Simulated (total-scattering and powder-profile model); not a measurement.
# BaF₂: G(r) from the crystal structure

Frankdicksonite (BaF₂) (space group Fm3̄m, No. 225); a = 6.200 Å. Total scattering of X-rays by this structure would give the G(r) below, computed and cut at Q = 20 Å⁻¹.

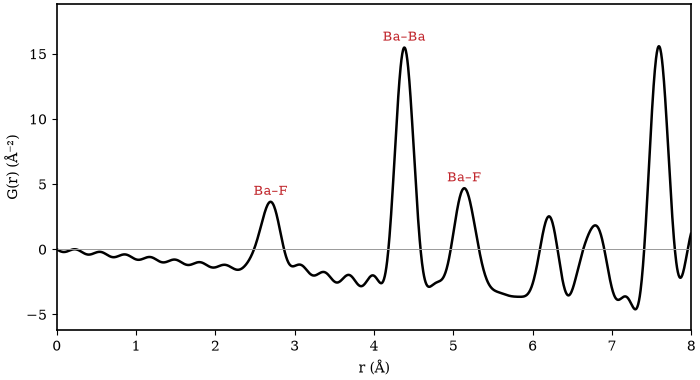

The first peak, at 2.70 Å, comes from Ba–F pairs: in the structure Ba has eight F neighbours at 2.68 Å. Next come F–F pairs at 3.10 Å. Below the first distance there are no pairs, so G(r) falls along −4πρ₀r, here with ρ₀ = 0.050 atoms/Å³; the ripples on that line and between the peaks come from the cut at Q = 20 Å⁻¹. With X-rays a pair counts by the product of its electrons: Ba–Ba weighs 39 times as much as F–F.

| pair | distance (Å) | neighbours per first atom |
| --- | --- | --- |
| Ba–F | 2.68 | 8 |
| F–F | 3.10 | 6 |
| Ba–Ba | 4.38 | 12 |
| F–F | 4.38 | 12 |
| Ba–F | 5.14 | 24 |
| F–F | 5.37 | 8 |
